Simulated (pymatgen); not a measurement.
# CoGe seen with X-rays and with neutrons

CoGe, monoclinic, space group C2/m (No. 12), with a = 11.626 Å, b = 3.710 Å, c = 4.872 Å and β = 99.5° (computed by DFT). Both patterns were computed from this one structure by kinematic theory, for Cu Kα₁ radiation (1.5406 Å) and neutrons of 1.1545 Å (nuclear scattering alone). The axis d doesn’t depend on the wavelength, so lines of the same planes stand at the same place.

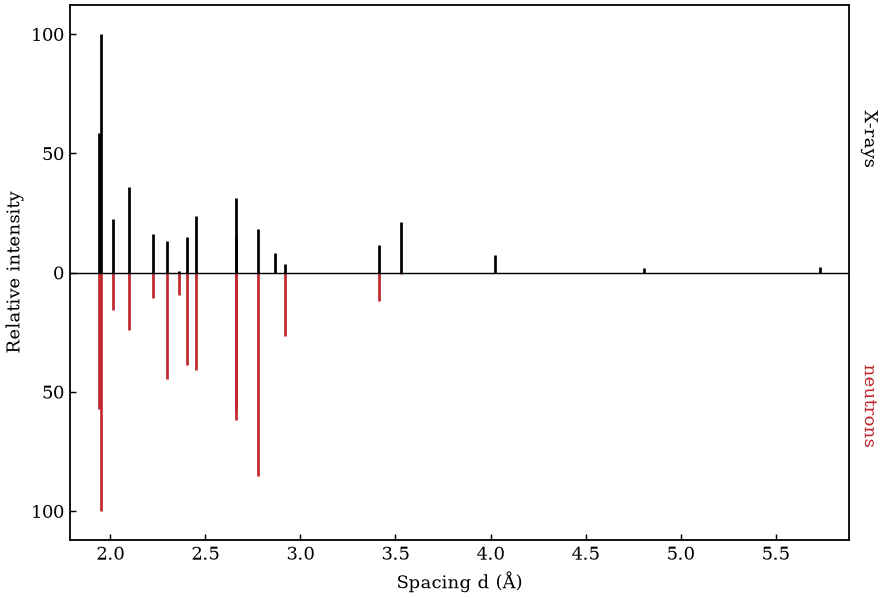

(510), at d = 1.951 Å, is the strongest line with both in the range shown. (111) goes from 18 % with X-rays to 85 % with neutrons. X-rays scatter from electrons, so Ge with 32 of them outweighs Co with 27, and the atoms' scattering falls off towards small d. Neutrons scatter from nuclei, without such a fall-off, and with scattering lengths that have nothing to do with the number of electrons: 8.2 fm for Ge and 2.5 fm for Co. The X-ray pattern was computed with the atoms at rest, the neutron pattern with B factors of 1.2 to 1.4 Å². Both patterns are scaled to their strongest line in the range shown; lines under about 0.5 % are missing. The run says nothing on whether this crystal structure is the stable one.

Run times and hardware (pymatgen, CoGe), all on 1 thread of Arm Neoverse N1, shared host:

| run | wall time |
| --- | --- |
| X-ray powder pattern | 2.9 s |
| neutron powder pattern | 2.9 s |
